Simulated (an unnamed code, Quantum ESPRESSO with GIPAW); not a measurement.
# How the field shapes the ¹⁷O line of P₂O₅

P₂O₅ (space group Fdd2, No. 43). The magnetic shielding tensors come from a GIPAW calculation (PBEsol, Quantum ESPRESSO), after the atoms had been relaxed in the given cell. The field gradients at the nuclei come from a PBEsol calculation by the unnamed code on the same atoms. ¹⁷O has spin 5/2. Drawn is its central transition under fast spinning, to second order in the quadrupolar coupling, with 5.2 ppm of broadening; dotted lines mark the isotropic shifts.

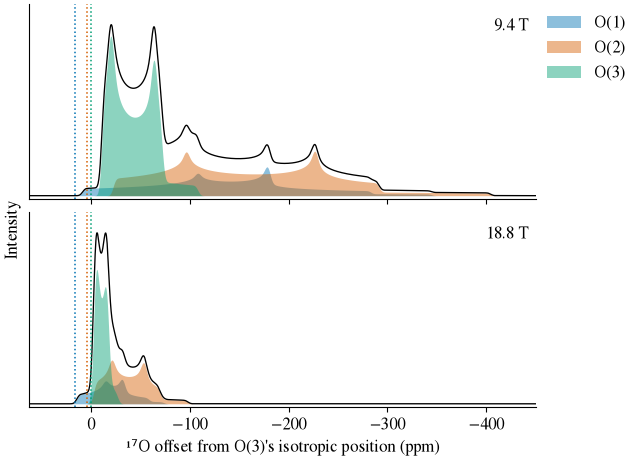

```
site                     neighbours  atoms in the computed cell  offset (ppm)  C_Q (MHz)     η
O(1)  the bridge P–O–P (angle 121°)                           2          16.2       8.18  0.60
O(2)  the bridge P–O–P (angle 134°)                           4           3.8       8.88  0.32
O(3)                one P at 1.46 Å                           4           0.0       4.60  0.15
```

Each site gives one such line: its steps and horns come from crystallites in all orientations, not from several sites. The second-order effect pulls the line to the right of its isotropic position, the centre of gravity of O(2) by 166.2 ppm at 9.4 T and by 41.5 ppm at 18.8 T. In ppm it falls with the square of the field, so the line also narrows by the same factor, 4.0. O(2) has the larger coupling and therefore the broader line of the set. NMR of P₂O₅ has been measured on another structure (R3c).

Wall times in the study that this comes from, which may hold more runs than are used here (PBEsol, P2O5, 14 atoms), on shared hosts:

| program | run | k-mesh | cutoff | hardware | wall time |
| --- | --- | --- | --- | --- | --- |
| unnamed code | SCF and fields at the nuclei | 4×4×4 | 420 eV | 4 threads of Arm Neoverse V1 | 4 s |

Each time is that of one step. Some steps read the files of earlier runs, which need not all be listed here.

[This study's Quantum ESPRESSO runs used a patched development version (8.0dev).]
